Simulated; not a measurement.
# The crystal structure of Cs₃CdBr₅

Cs₃CdBr₅ (space group I4/mcm, No. 140), a = 9.164 Å and c = 15.362 Å. This is the relaxed structure, by LDA.

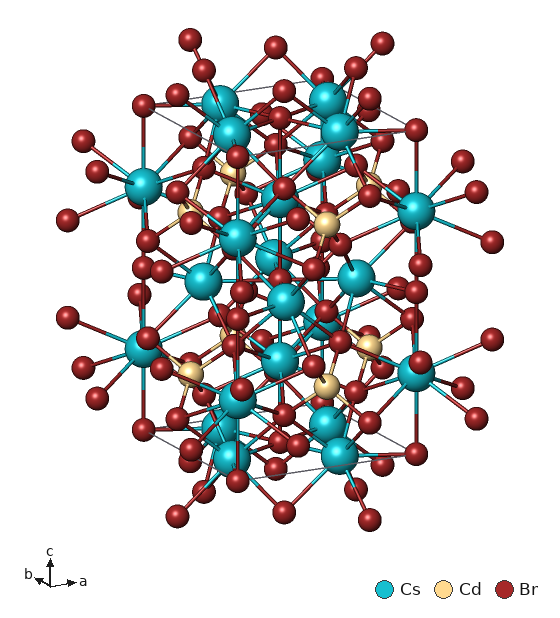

Atoms beyond the cell are drawn where they complete the neighbours of those inside.

Of the 12 Cs atoms in the cell, 8 have eight Br neighbours, four at 3.39–3.48 Å and four at 3.65 Å. The other 4 have ten Br neighbours, 3.78–3.84 Å away. Each Cd has four Br neighbours, 2.55 Å away, at the corners of a tetrahedron. No two CdBr₄ tetrahedra have an atom in common. The bonds link all atoms into one three-dimensional net.

The conventional cell holds 4 formula units in 1290.2 Å³, which makes a density of 4.69 g/cm³. The run says nothing on whether this crystal structure is the stable one.

Measured cost: 83 s on 4 threads of Intel Xeon Platinum 8259CL at 2.50GHz (Skylake/Cascade Lake), shared host (cell relaxation, LDA, Cs3CdBr5, 18 atoms, k-mesh 4×4×4, cutoff 420 eV).
